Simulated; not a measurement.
## F_i (6-fold void) in K2TiF6 (P-3m1), charge 0

How does the lattice of K2TiF6 (P-3m1) respond to F_i (6-fold void) at charge 0, and which states lie at the filling edge? The model is a cell of 54 host atoms with 1 F put in.

Method: plane-wave PAW DFT, PBEsol; relaxation and single points of a defect supercell.

## (1) Set-up

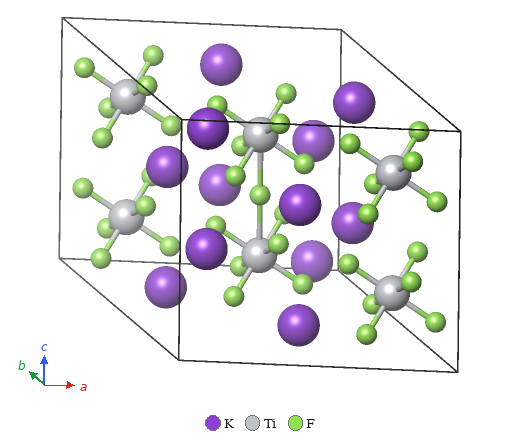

Start, viewed slightly off an axis; potassium purple, titanium light grey, fluorine green.

The cell holds 55 atoms: 12 K, 6 Ti and 37 F. Cell: a = 9.892 Å, b = 9.892 Å, c = 9.271 Å, α = 90.0°, β = 90.0°, γ = 120.0°. It derives from K2TiF6 (space group P-3m1). Nearest the centre at fractional (0.000, 1.000, 0.250): F55 at 0.00 Å, F25 at 2.01 Å, F18 at 2.01 Å, F19 at 2.01 Å, F24 at 2.01 Å, F13 at 2.01 Å, F10 at 2.01 Å, Ti7 at 2.32 Å.

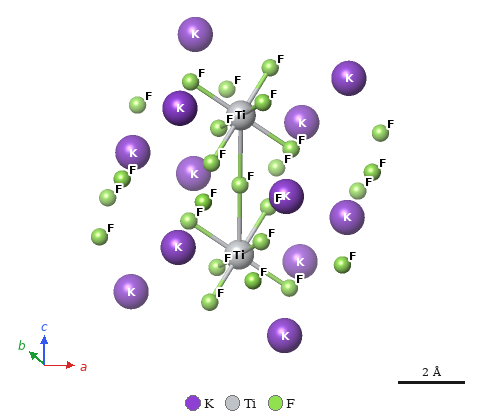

The atoms within 5 Å of the centre.

Structure file:

```xyz
55
Lattice="8.5671 4.9462 0.0000 -8.5671 4.9462 0.0000 0.0000 0.0000 9.2708" Properties=species:S:1:pos:R:3 pbc="T T T"
K    -5.7114    3.2975    3.2439
K     0.0000    3.2975    3.2439
K     5.7114    3.2975    3.2439
K    -2.8557    1.6487    1.3915
K     2.8557    1.6487    1.3915
K     0.0000    6.5950    1.3915
Ti    0.0000    0.0000    0.0000
Ti   -2.8557    4.9462    0.0000
Ti    2.8557    4.9462    0.0000
F     1.3456    0.7769    3.5904
F    -1.5101    5.7231    3.5904
F     4.2013    5.7231    3.5904
F    -1.3456    0.7769    3.5904
F    -4.2013    5.7231    3.5904
F     1.5101    5.7231    3.5904
F    -2.8557    3.3924    3.5904
F     2.8557    3.3924    3.5904
F     0.0000    8.3386    3.5904
F     0.0000    1.5538    1.0450
F    -2.8557    6.5000    1.0450
F     2.8557    6.5000    1.0450
F    -4.2013    4.1693    1.0450
F     1.5101    4.1693    1.0450
F     7.2215    4.1693    1.0450
F    -7.2215    4.1693    1.0450
F    -1.5101    4.1693    1.0450
F     4.2013    4.1693    1.0450
K    -5.7114    3.2975    7.8793
K     0.0000    3.2975    7.8793
K     5.7114    3.2975    7.8793
K    -2.8557    1.6487    6.0269
K     2.8557    1.6487    6.0269
K     0.0000    6.5950    6.0269
Ti    0.0000    0.0000    4.6354
Ti   -2.8557    4.9462    4.6354
Ti    2.8557    4.9462    4.6354
F     1.3456    0.7769    8.2258
F    -1.5101    5.7231    8.2258
F     4.2013    5.7231    8.2258
F    -1.3456    0.7769    8.2258
F    -4.2013    5.7231    8.2258
F     1.5101    5.7231    8.2258
F    -2.8557    3.3924    8.2258
F     2.8557    3.3924    8.2258
F     0.0000    8.3386    8.2258
F     0.0000    1.5538    5.6804
F    -2.8557    6.5000    5.6804
F     2.8557    6.5000    5.6804
F    -4.2013    4.1693    5.6804
F     1.5101    4.1693    5.6804
F     7.2215    4.1693    5.6804
F    -7.2215    4.1693    5.6804
F    -1.5101    4.1693    5.6804
F     4.2013    4.1693    5.6804
F    -8.5671    4.9462    2.3177
```

Screening for the image-charge correction: ε∞ = (2.35, 2.35, 2.30), ε0 = (9.46, 9.46, 10.69), from a response run on this crystal (DFPT, PBEsol) at that run's own cell.

The cell's shortest repeat is 9.3 Å.

The total moment is held at 1 μB.

## (2) Relaxation, PBEsol

Each atom starts 0.05 Å or so off its site in a random direction: a symmetric start keeps its symmetry, and would miss off-centre moves and Jahn–Teller distortions. Forces are taken at one point at (¼, ¼, ¼). The electron count is odd, so at least one spin is unpaired; this run locks the moment at 1 μB.

The input, q0_M1.relax/input.yaml:

```yaml
crystal:
  lattice:
    - [8.56710139, 4.94621829, 0.0]
    - [-8.56710139, 4.94621829, 0.0]
    - [0.0, 0.0, 4.63539788]
  atoms:
    - { symbol: K, position: [0.0, 0.66666667, 0.69981213] }
    - { symbol: K, position: [0.33333333, 0.33333333, 0.69981213] }
    - { symbol: K, position: [0.66666667, 0.0, 0.69981213] }
    - { symbol: K, position: [0.0, 0.33333333, 0.30018787] }
    - { symbol: K, position: [0.33333333, 0.0, 0.30018787] }
    - { symbol: K, position: [0.66666667, 0.66666667, 0.30018787] }
    - { symbol: Ti, position: [0.0, 0.0, 0.0] }
    - { symbol: Ti, position: [0.33333333, 0.66666667, 0.0] }
    - { symbol: Ti, position: [0.66666667, 0.33333333, 0.0] }
    - { symbol: F, position: [0.15707123, 0.0, 0.77455413] }
    - { symbol: F, position: [0.49040457, 0.66666667, 0.77455413] }
    - { symbol: F, position: [0.8237379, 0.33333333, 0.77455413] }
    - { symbol: F, position: [0.0, 0.15707123, 0.77455413] }
    - { symbol: F, position: [0.33333333, 0.8237379, 0.77455413] }
    - { symbol: F, position: [0.66666667, 0.49040457, 0.77455413] }
    - { symbol: F, position: [0.1762621, 0.50959543, 0.77455413] }
    - { symbol: F, position: [0.50959543, 0.1762621, 0.77455413] }
    - { symbol: F, position: [0.84292877, 0.84292877, 0.77455413] }
    - { symbol: F, position: [0.15707123, 0.15707123, 0.22544587] }
    - { symbol: F, position: [0.49040457, 0.8237379, 0.22544587] }
    - { symbol: F, position: [0.8237379, 0.49040457, 0.22544587] }
    - { symbol: F, position: [0.1762621, 0.66666667, 0.22544587] }
    - { symbol: F, position: [0.50959543, 0.33333333, 0.22544587] }
    - { symbol: F, position: [0.84292877, 0.0, 0.22544587] }
    - { symbol: F, position: [0.0, 0.84292877, 0.22544587] }
    - { symbol: F, position: [0.33333333, 0.50959543, 0.22544587] }
    - { symbol: F, position: [0.66666667, 0.1762621, 0.22544587] }
  supercell: [1, 1, 2]
  defects: [{ interstitial: { symbol: F, position: [0.0, 1.0, 0.25] } }]
basis:
  ecutwfc: 420
  xc_grid: 2
hamiltonian:
  xc: pbesol
kpoints:
  mp_grid: { grid: [1, 1, 1], shift: [0.25, 0.25, 0.25] }
magnetization:
  spin_polarized: true
  initial_magnetization: 1
  spin_locking: { lock_magnetization: hard }
scf:
  occupations: { method: fixed }
  max_iter: 100
output:
  forces: true
  charged_corrections: { epsilon: [2.35, 2.35, 2.3], static_epsilon: [9.46, 9.46, 10.69] }
relax:
  f_tol: 0.02
  max_steps: 80
  random_displacement: { amplitude: 0.05, seed: 2127 }
checkpoint:
  write: "../q0_M1.relax.run"
  compress: false
  write_wavefunctions: true
  write_every: 100000
```

On the command line:

```bash
dft run input.yaml --threads 4 --pin off --max-ram 7536MiB --backend cpu --events-out ev --progress --plain --runs-dir out
```

Numbers of over 12 decimals in the logs are rounded to 6 here.

Log:

```text
[... repeated set-up lines and file paths are left out, and long positions are rounded to six places ...]
Engine: dft, aarch64-unknown-linux-gnu
Pseudopotentials: kind: paw
Pseudopotential: K, paw, valence charge 9, recommended cutoff 420 eV (normal), K.paw
Pseudopotential: Ti, paw, valence charge 12, recommended cutoff 420 eV (normal), Ti.paw
Pseudopotential: F, paw, valence charge 7, recommended cutoff 420 eV (normal), F.paw
Functional definition: PBEsol
  exchange = pbesol_x
  correlation = pbesol_c
Crystal: 55 atoms, lattice volume = 785.695 Å³
Basis set: ecut = 420 eV, 15427 PW (Γ), exchange–correlation on 144×144×128 points (8 copies of the dense FFT grid, shifted against one another)
Bands: 275, of which v1, the nominal top of the filled ones, is band 220 counted from 1 (219 counted from 0)
Symmetry: 1 space group operations
k-points: 1
Non-local potential: K, projectors of the file, l = 0: 3, l = 1: 2, l = 2: 2
Non-local potential: Ti, projectors of the file, l = 0: 3, l = 1: 2, l = 2: 3, l = 3: 1
Non-local potential: F, projectors of the file, l = 0: 2, l = 1: 2, l = 2: 1
PAW form: soft (Blöchl's): semilocal exchange-correlation on the pseudo side does not see the compensation charge
PAW frozen core: K, regenerated for the run's functional, and the local potential with it (the file was generated under x = pbe(κ = 0.804, μ = 0.219515), c = pbe(β = 0.066725))
PAW frozen core: Ti, regenerated for the run's functional, and the local potential with it (the file was generated under x = pbe(κ = 0.804, μ = 0.219515), c = pbe(β = 0.066725))
PAW frozen core: F, regenerated for the run's functional, and the local potential with it (the file was generated under x = pbe(κ = 0.804, μ = 0.219515), c = pbe(β = 0.066725))
PAW one-centre angular grid: K, 110 points (default); XC on 64 Gauss nodes
PAW one-centre angular grid: Ti, 590 points (default); XC on 64 Gauss nodes
PAW one-centre angular grid: F, 110 points (default); XC on 64 Gauss nodes
Initial density: superposition of atomic densities (chi_scale 0.1, normalization cell, long waves kept (reshape's long-wave potential 0.23 eV rms))
Starting moments: Σ|m| = 1 μB on 55 of 55 sites
Initial wavefunctions: pseudopotential atomic-orbital guess
Functional: x = pbesol(κ = 0.804, μ = 0.123457), c = pbesol(β = 0.046)
SCF iter   1: F=—  HF=-62779.147044 eV  |F-HF|=—  |Δ(HF+E_count)|=         —  Δρ=1.14e-1 (↑1.14e-1 ↓1.07e-1)  dr2=5.75e2  dr2_m=4.58e-1  M=1.000 μB ∫|m|=1.072 μB  β_m=0.30  ethr=3.10e-3  ⟨swp⟩=4.0  Hψ=1830  notcnv=0  defer=92
preconditioner: auto → Resta (q_TF=auto, 2.476 Å⁻¹)  ε∞=4.6  [insulator: Δε(μ)=0.067 eV  Ē_g=13.447 eV  n_scr=198 (ndim 8)  ℏωp=25.4 eV  f_vac=0.000  ε∞_Penn≈4.6]
spin=Collinear: Resta preconditioning applied to the charge; magnetization (m = ρ↑ − ρ↓) channel mixes plain (no charge-response kernel on spin).
SCF iter   2: F=—  HF=-62747.387931 eV  |F-HF|=—  |Δ(HF+E_count)|=    3.18e1  Δρ=5.01e-2 (↑4.83e-2 ↓5.01e-2)  dr2=8.09e1  dr2_m=5.27e-1  M=1.000 μB ∫|m|=1.069 μB  β_m=0.27  ethr=3.10e-3  ⟨swp⟩=4.0  Hψ=1658  notcnv=0  defer=98
SCF iter   3: F=—  HF=-62732.903964 eV  |F-HF|=—  |Δ(HF+E_count)|=    1.45e1  Δρ=3.42e-2 (↑3.16e-2 ↓3.42e-2)  dr2=4.41e1  dr2_m=4.07e-1  M=1.000 μB ∫|m|=1.071 μB  β_m=0.64  ethr=3.10e-3  ⟨swp⟩=2.0  Hψ=1028  notcnv=0  defer=100
SCF iter   4: F=—  HF=-62727.809512 eV  |F-HF|=—  |Δ(HF+E_count)|=    5.09e0  Δρ=6.79e-2 (↑4.74e-2 ↓6.79e-2)  dr2=1.26e2  dr2_m=2.13e0  M=1.000 μB ∫|m|=1.411 μB  β_m=0.49  ethr=3.10e-3  ⟨swp⟩=4.0  Hψ=1059  notcnv=0  defer=102  recentre
SCF iter   5: F=—  HF=-62724.871683 eV  |F-HF|=—  |Δ(HF+E_count)|=    2.94e0  Δρ=2.49e-2 (↑2.02e-2 ↓2.49e-2)  dr2=1.32e1  dr2_m=7.49e-1  M=1.000 μB ∫|m|=1.181 μB  β_m=0.43  ethr=3.10e-3  ⟨swp⟩=3.5  Hψ=1053  notcnv=0  defer=102
SCF iter   6: F=—  HF=-62721.926637 eV  |F-HF|=—  |Δ(HF+E_count)|=    2.95e0  Δρ=2.13e-2 (↑9.29e-3 ↓2.13e-2)  dr2=2.72e0  dr2_m=8.04e-1  M=1.000 μB ∫|m|=1.243 μB  β_m=0.44  ethr=3.01e-3  ⟨swp⟩=2.5  Hψ=1043  notcnv=0  defer=88
SCF iter   7: F=—  HF=-62721.622035 eV  |F-HF|=—  |Δ(HF+E_count)|=   3.05e-1  Δρ=1.45e-2 (↑5.84e-3 ↓1.45e-2)  dr2=1.41e0  dr2_m=3.63e-1  M=1.000 μB ∫|m|=1.230 μB  β_m=0.54  ethr=6.19e-4  ⟨swp⟩=3.0  Hψ=1026  notcnv=0  defer=105
SCF iter   8: F=—  HF=-62721.556654 eV  |F-HF|=—  |Δ(HF+E_count)|=   6.54e-2  Δρ=1.47e-2 (↑3.26e-3 ↓1.47e-2)  dr2=1.16e0  dr2_m=3.37e-1  M=1.000 μB ∫|m|=1.178 μB  β_m=0.46  ethr=3.22e-4  ⟨swp⟩=2.0  Hψ=897  notcnv=0  defer=105
SCF iter   9: F=—  HF=-62721.497695 eV  |F-HF|=—  |Δ(HF+E_count)|=   5.90e-2  Δρ=1.91e-2 (↑2.52e-3 ↓1.91e-2)  dr2=1.17e0  dr2_m=6.10e-1  M=1.000 μB ∫|m|=1.156 μB  β_m=0.35  ethr=2.64e-4  ⟨swp⟩=2.0  Hψ=780  notcnv=0  defer=104
SCF iter  10: F=—  HF=-62721.459428 eV  |F-HF|=—  |Δ(HF+E_count)|=   3.83e-2  Δρ=8.70e-3 (↑2.23e-3 ↓8.70e-3)  dr2=4.06e-1  dr2_m=1.30e-1  M=1.000 μB ∫|m|=1.149 μB  β_m=0.48  ethr=2.64e-4  ⟨swp⟩=2.0  Hψ=453  notcnv=0  defer=99
SCF iter  11: F=—  HF=-62721.443707 eV  |F-HF|=—  |Δ(HF+E_count)|=   1.57e-2  Δρ=1.26e-2 (↑1.80e-3 ↓1.26e-2)  dr2=5.14e-1  dr2_m=2.67e-1  M=1.000 μB ∫|m|=1.134 μB  β_m=0.55  ethr=9.24e-5  ⟨swp⟩=2.0  Hψ=817  notcnv=0  defer=99
SCF iter  12: F=—  HF=-62721.407592 eV  |F-HF|=—  |Δ(HF+E_count)|=   3.61e-2  Δρ=5.21e-3 (↑9.55e-4 ↓5.21e-3)  dr2=1.09e-1  dr2_m=4.53e-2  M=1.000 μB ∫|m|=1.116 μB  β_m=0.60  ethr=9.24e-5  ⟨swp⟩=3.0  Hψ=719  notcnv=0  defer=105
SCF iter  13: F=—  HF=-62721.395590 eV  |F-HF|=—  |Δ(HF+E_count)|=   1.20e-2  Δρ=2.43e-3 (↑3.49e-4 ↓2.43e-3)  dr2=1.78e-2  dr2_m=9.93e-3  M=1.000 μB ∫|m|=1.113 μB  β_m=0.79  ethr=2.48e-5  ⟨swp⟩=2.0  Hψ=860  notcnv=0  defer=107
SCF iter  14: F=—  HF=-62721.395918 eV  |F-HF|=—  |Δ(HF+E_count)|=   3.28e-4  Δρ=2.99e-3 (↑4.13e-4 ↓2.99e-3)  dr2=2.71e-2  dr2_m=1.55e-2  M=1.000 μB ∫|m|=1.113 μB  β_m=0.81  ethr=4.06e-6  ⟨swp⟩=2.0  Hψ=791  notcnv=0  defer=107
SCF iter  15: F=—  HF=-62721.395239 eV  |F-HF|=—  |Δ(HF+E_count)|=   6.78e-4  Δρ=2.74e-3 (↑2.67e-4 ↓2.74e-3)  dr2=2.06e-2  dr2_m=1.32e-2  M=1.000 μB ∫|m|=1.113 μB  β_m=0.73  ethr=4.06e-6  ⟨swp⟩=2.0  Hψ=791  notcnv=0  defer=107
SCF iter  16: F=—  HF=-62721.394627 eV  |F-HF|=—  |Δ(HF+E_count)|=   6.12e-4  Δρ=1.65e-3 (↑1.09e-4 ↓1.65e-3)  dr2=6.89e-3  dr2_m=4.96e-3  M=1.000 μB ∫|m|=1.113 μB  β_m=0.87  ethr=4.06e-6  ⟨swp⟩=2.0  Hψ=713  notcnv=0  defer=107
SCF iter  17: F=—  HF=-62721.394845 eV  |F-HF|=—  |Δ(HF+E_count)|=   2.18e-4  Δρ=1.38e-3 (↑1.51e-4 ↓1.38e-3)  dr2=6.09e-3  dr2_m=3.29e-3  M=1.000 μB ∫|m|=1.113 μB  β_m=0.79  ethr=1.57e-6  ⟨swp⟩=2.0  Hψ=799  notcnv=0  defer=100
[...]
relax step   7: F+E_penalty+E_count = -62724.01376153 eV  Δ(F+E_penalty+E_count) = -8.938e-2 eV  max|allowed force component| = 3.206e-1 eV/Å  Δτ_max = 0.1953 Å  (7 SCF iters, dr2 threshold 1.00e-4 eV, accepted)
relax step   8: F+E_penalty+E_count = -62724.06922415 eV  Δ(F+E_penalty+E_count) = -5.546e-2 eV  max|allowed force component| = 3.557e-1 eV/Å  Δτ_max = 0.1979 Å  (8 SCF iters, dr2 threshold 4.93e-5 eV, accepted)
relax step   9: F+E_penalty+E_count = -62724.17495136 eV  Δ(F+E_penalty+E_count) = -1.057e-1 eV  max|allowed force component| = 3.947e-1 eV/Å  Δτ_max = 0.2000 Å  (7 SCF iters, dr2 threshold 6.07e-5 eV, accepted)
relax step  10: F+E_penalty+E_count = -62724.28123353 eV  Δ(F+E_penalty+E_count) = -1.063e-1 eV  max|allowed force component| = 1.465e-1 eV/Å  Δτ_max = 0.1954 Å  (6 SCF iters, dr2 threshold 1.00e-4 eV, accepted)
relax step  11: F+E_penalty+E_count = -62724.38262480 eV  Δ(F+E_penalty+E_count) = -1.014e-1 eV  max|allowed force component| = 2.039e-1 eV/Å  Δτ_max = 0.2000 Å  (9 SCF iters, dr2 threshold 2.96e-6 eV, accepted)
relax step  12: F+E_penalty+E_count = -62724.42524452 eV  Δ(F+E_penalty+E_count) = -4.262e-2 eV  max|allowed force component| = 5.532e-1 eV/Å  Δτ_max = 0.1951 Å  (9 SCF iters, dr2 threshold 5.73e-6 eV, accepted)
relax step  13: F+E_penalty+E_count = -62724.44661937 eV  Δ(F+E_penalty+E_count) = -2.137e-2 eV  max|allowed force component| = 7.340e-1 eV/Å  Δτ_max = 0.1809 Å  (9 SCF iters, dr2 threshold 1.00e-4 eV, accepted)
relax step  14: F+E_penalty+E_count = -62724.48857178 eV  Δ(F+E_penalty+E_count) = -4.195e-2 eV  max|allowed force component| = 9.749e-2 eV/Å  Δτ_max = 0.0507 Å  (7 SCF iters, dr2 threshold 1.00e-4 eV, accepted)
relax step  15: F+E_penalty+E_count = -62724.51386414 eV  Δ(F+E_penalty+E_count) = -2.529e-2 eV  max|allowed force component| = 9.973e-2 eV/Å  Δτ_max = 0.2000 Å  (11 SCF iters, dr2 threshold 5.94e-7 eV, accepted)
relax step  16: F+E_penalty+E_count = -62724.52648658 eV  Δ(F+E_penalty+E_count) = -1.262e-2 eV  max|allowed force component| = 1.918e-1 eV/Å  Δτ_max = 0.1950 Å  (11 SCF iters, dr2 threshold 6.22e-7 eV, accepted)
relax step  17: F+E_penalty+E_count = -62724.53380844 eV  Δ(F+E_penalty+E_count) = -7.322e-3 eV  max|allowed force component| = 1.371e-1 eV/Å  Δτ_max = 0.1216 Å  (8 SCF iters, dr2 threshold 3.68e-5 eV, accepted)
relax step  18: F+E_penalty+E_count = -62724.53888147 eV  Δ(F+E_penalty+E_count) = -5.073e-3 eV  max|allowed force component| = 9.766e-2 eV/Å  Δτ_max = 0.0533 Å  (8 SCF iters, dr2 threshold 9.60e-6 eV, accepted)
relax step  19: F+E_penalty+E_count = -62724.54156722 eV  Δ(F+E_penalty+E_count) = -2.686e-3 eV  max|allowed force component| = 8.017e-3 eV/Å  Δτ_max = 0.0380 Å  (8 SCF iters, dr2 threshold 4.84e-6 eV, accepted)
relax step  20: F+E_penalty+E_count = -62724.54156790 eV  Δ(F+E_penalty+E_count) = -6.808e-7 eV  max|allowed force component| = 8.144e-3 eV/Å  Δτ_max = 0.0000 Å  (5 SCF iters, accepted)
relax step  21: F+E_penalty+E_count = -62724.54181912 eV  Δ(F+E_penalty+E_count) = -2.512e-4 eV  max|allowed force component| = 2.564e-2 eV/Å  Δτ_max = 0.0286 Å  (12 SCF iters, accepted)
relax step  22: F+E_penalty+E_count = -62724.54194496 eV  Δ(F+E_penalty+E_count) = -1.258e-4 eV  max|allowed force component| = 1.327e-2 eV/Å  Δτ_max = 0.0149 Å  (8 SCF iters, dr2 threshold 6.58e-7 eV, accepted)
iter 1 solved again at ethr=3.75e-11 eV; its pass at ethr=3.10e-3 eV (dr2=1.65e-7 eV) is discarded
SCF iter   1: F=—  HF=-62724.541945 eV  |F-HF|=—  |Δ(HF+E_count)|=         —  Δρ=2.81e-6 (↑2.44e-6 ↓2.81e-6)  dr2=1.65e-7  dr2_m=2.34e-9  M=1.000 μB ∫|m|=1.131 μB  β_m=0.30  ethr=3.75e-11  ⟨swp⟩=1.0  Hψ=1342  notcnv=0  defer=84
SCF iter   2: F=-62724.541945 eV  HF=-62724.541945 eV  |F-HF|=9.06e-9  |Δ(HF+E_count)|=   2.10e-8  Δρ=9.24e-7 (↑7.36e-7 ↓9.24e-7)  dr2=2.25e-8  dr2_m=9.19e-10  M=1.000 μB ∫|m|=1.131 μB  ethr=2.28e-11  ⟨swp⟩=2.0  Hψ=1540  notcnv=0
SCF 23 converged in 2 iterations: F = -62724.541945 eV  dr2 = 2.25e-8
relax step  23: F+E_penalty+E_count = -62724.54194506 eV  Δ(F+E_penalty+E_count) = -9.964e-8 eV  max|allowed force component| = 1.326e-2 eV/Å  Δτ_max = 0.0000 Å  (2 SCF iters, accepted)
NSCF: frozen V_eff on 1 k-points
the band table was solved once a step of the walk had ended and its energy, with any forces and stress, was formed, with the checks that follow a solve (2216 applications of the Hamiltonian). They found nothing against the state; [...]
SCF converged after 2 iterations
Magnetization: 1.0000 μB (220.0000 up, 219.0000 down)
Absolute magnetization: 1.1324 μB (∫|ρ↑−ρ↓|, with the PAW one-centre terms)
Spin contamination: 0.0022 ħ² per cell (⟨S²⟩ above its minimum at these occupations)
Per-site moments (μB) at R_I (Å): [(-0.000351331, 1.052020), (-4.108020167571964e-5, 1.149161), (0.000284635, 1.061508), [... 52 left out ...]
Free energy (F): -62724.541945 eV
Harris-Foulkes:  -62724.541945 eV  (|F-HF|=9.06e-9)
Internal energy: -62724.541945 eV  (E = F + TS)
E sigma→0 (E₀):  -62724.541945 eV
Fermi energy:    2.000156 (↑ 2.000156, ↓ 1.942099) eV
--- Per-component energies (eV) ---
  E_band       = -4025.752854
  E_kinetic    = 12301.243465
  E_local      = -36949.359376  (includes V_loc(G=0)·N_el)
  E_nonlocal   = 2904.902240
  E_hartree    = 13972.774275
  E_xc         = -5100.667716
  E_vxc        = -6457.066961  (∫ρ·V_xc dr)
  E_paw        = -22415.871521  (= ΣΔE_a)
  E_vpaw       = -3771.095950  (= ΣTr[D̂ρ^β])
  E_aug_tail   = 0.074742  (compensation charges beyond the density's cutoff)
  E_ewald      = -27441.339361
  E_core_change = 3.701305  (= ΣΔE_core)
  E_smearing   = -0.000000  (= −TS)
  E_closure    = 0.000000  (closes the sum)
  Σ components = -62724.541945   (vs F -62724.541945, Δ=0.00e0)
--- Forces (eV/Å), atoms counted from 1 ---
  atom   1  K     -0.00340386     0.00176015     0.00174089
  atom   2  K     -0.00203177    -0.00236224     0.00118853
  [... 4 atoms left out ...]
  atom   7  Ti    -0.00408573     0.00292464    -0.00197240
  [... 2 atoms left out ...]
  atom  10  F      0.00742804     0.00543426    -0.00376507
  [... 2 atoms left out ...]
  atom  13  F     -0.00092878     0.00202678     0.00248566
  [... 4 atoms left out ...]
  atom  18  F      0.00289171    -0.00369938    -0.00158151
  atom  19  F      0.00097996     0.00260930     0.00386855
  [... 4 atoms left out ...]
  atom  24  F      0.00066357    -0.00086961     0.00005996
  atom  25  F      0.00431331    -0.00316737     0.00241387
  [... 8 atoms left out ...]
  atom  34  Ti     0.00791138    -0.00761193    -0.00790668
  [... 20 atoms left out ...]
  atom  55  F     -0.00344266    -0.00326744    -0.00496553
  max |Σ_I F_I| component: 8.33e-5 eV/Å
--- Band table (eV) ---
  k-point 0 ↑: bands = ["-53.2002", "-53.1919", "-53.1828", "-53.1779", [... 267 left out ...] "13.1765", "13.2306", "13.2491", "13.2629"]
  k-point 0 ↓: bands = ["-53.2194", "-53.1919", "-53.1828", "-53.1780", [... 267 left out ...] "13.1796", "13.2334", "13.2528", "13.2649"]
--- Relaxed structure (23 steps of the walk, 23 accepted, 0 SCFs on fresh bases) ---
  F+E_penalty+E_count = -62724.54194506 eV   max|allowed force component| = 1.326e-2 eV/Å
  atoms:
    - { symbol: K, position: [0.009595, 0.657182, 0.329733] }
    - { symbol: K, position: [0.333155, 0.334402, 0.347816] }
    [... 4 atoms left out ...]
    - { symbol: Ti, position: [0.001763, 0.003390, -0.004624] }
    [... 2 atoms left out ...]
    - { symbol: F, position: [0.151917, -0.007697, 0.383028] }
    [... 2 atoms left out ...]
    - { symbol: F, position: [0.010269, 0.170392, 0.393622] }
    [... 4 atoms left out ...]
    - { symbol: F, position: [0.883687, 0.769873, 0.494088] }
    - { symbol: F, position: [0.148113, 0.159562, 0.116856] }
    [... 4 atoms left out ...]
    - { symbol: F, position: [0.839506, 0.011917, 0.091208] }
    - { symbol: F, position: [-0.004267, 0.844596, 0.109442] }
    [... 8 atoms left out ...]
    - { symbol: Ti, position: [0.000114, -0.000433, 0.495693] }
    [... 20 atoms left out ...]
    - { symbol: F, position: [-0.153912, -0.099837, 0.338241] }
```

The job ended after 8.8 min (4 threads of Arm Neoverse V1, shared host; peak memory 2.5 GiB; 34 min of CPU time).

(Continued in part 2 of 2.)

[Logs are printed without paths, hosts, clocks, repeated set-up lines and the standing remarks that a program may print on its own settings, such as how far it seeks lower states.]

[Hosts, paths, dates, database ids (printed as entryN), source tags and the programs' standing remarks are cut or masked in the printed files.]

[A defect's name tells the site on which it was built; relaxed atoms can leave that site.]

[For some hosts the program warned that the k-mesh of the response run may be too coarse for force constants and the static dielectric constant; such warnings are not shown here.]
